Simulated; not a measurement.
# Tl on the Al site in AlN: how the atoms around it move

Tl on the Al site in AlN, a crystal with space group P6₃mc: neutral, in a supercell of 72 atoms whose total spin moment was set to 2 μB. The atoms were relaxed with r²SCAN.

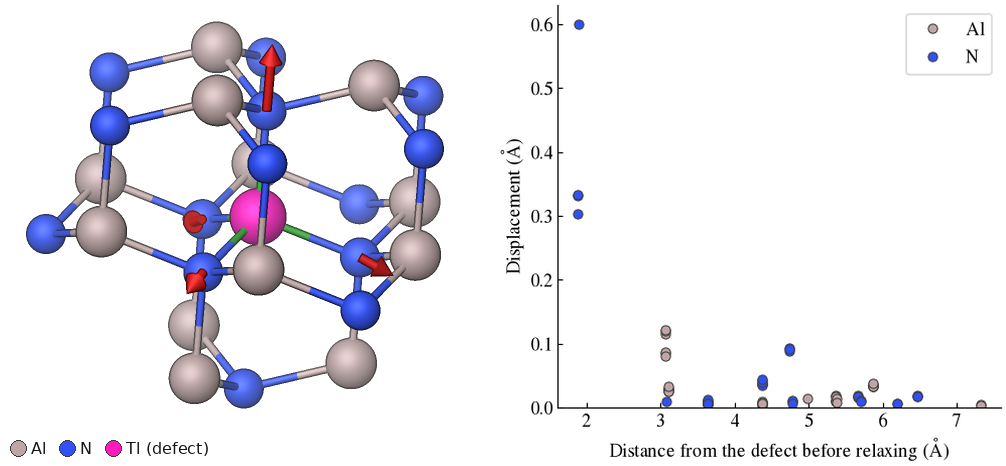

Left: the surroundings of the defect before relaxing, with arrows 2 times as long as the displacements. Right: how far each other atom moves.

The nearest neighbours of the Tl atom are four N. Their distance from it grows from 1.89 to 2.28 Å on average. They don't all do so alike: afterwards they lie between 2.21 and 2.48 Å away. The largest displacement of another atom is 0.60 Å; beyond 4.7 Å, half the shortest distance between a defect and its periodic image, no atom moves by more than 0.10 Å.

Measured cost: 3.7 min on 4 threads of Arm Neoverse V2, shared host (relaxation of atoms, r2SCAN, spin-polarised, Al35TlN36, 72 atoms, k-mesh 1×1×1, cutoff 500 eV).
